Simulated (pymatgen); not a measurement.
# Ti₂O: X-ray and neutron lines compared

Ti₂O (space group P2/m, No. 10); a = 4.650 Å, b = 2.938 Å, c = 8.203 Å and β = 92.0° (computed by DFT). Both patterns were computed from this one structure by kinematic theory, for Cu Kα radiation (1.5418 Å) and neutrons of 1.1545 Å (nuclear scattering alone). The axis Q = 4π sin θ/λ doesn’t depend on the wavelength, so lines of the same planes stand at the same place.

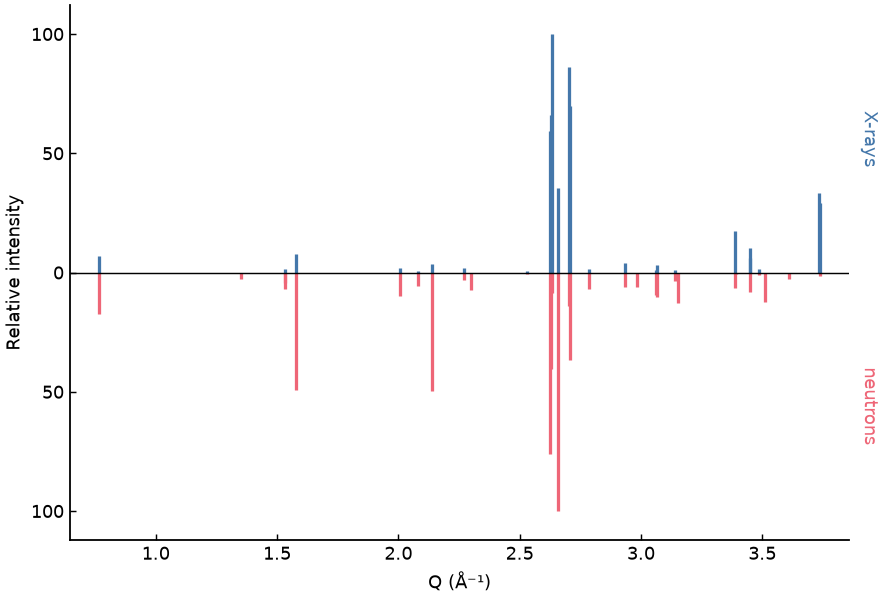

In the range that both cover, (012) (d = 2.388 Å) is the strongest line with X-rays and (111) (d = 2.364 Å) with neutrons. (111) goes from 35 % with X-rays to 100 % with neutrons. (012) goes from 100 % with X-rays to 8 % with neutrons. X-rays scatter from electrons, so Ti with 22 of them outweighs O with 8, and the atoms' scattering falls off towards high Q. Neutrons scatter from nuclei, without such a fall-off, and with scattering lengths that have nothing to do with the number of electrons: −3.4 fm for Ti and 5.8 fm for O. The negative sign of Ti means a phase opposite to that of the other nuclei. Both patterns are scaled to their strongest line in the range shown; lines under about 0.5 % are missing. The structure is taken as given: this run doesn't tell whether it is the form that the compound takes at room conditions.

Wall times of the underlying runs (pymatgen, Ti2O), all on 1 thread of Arm Neoverse N1, shared host:

| run | wall time |
| --- | --- |
| X-ray powder pattern | 2.3 s |
| neutron powder pattern | 2 s |
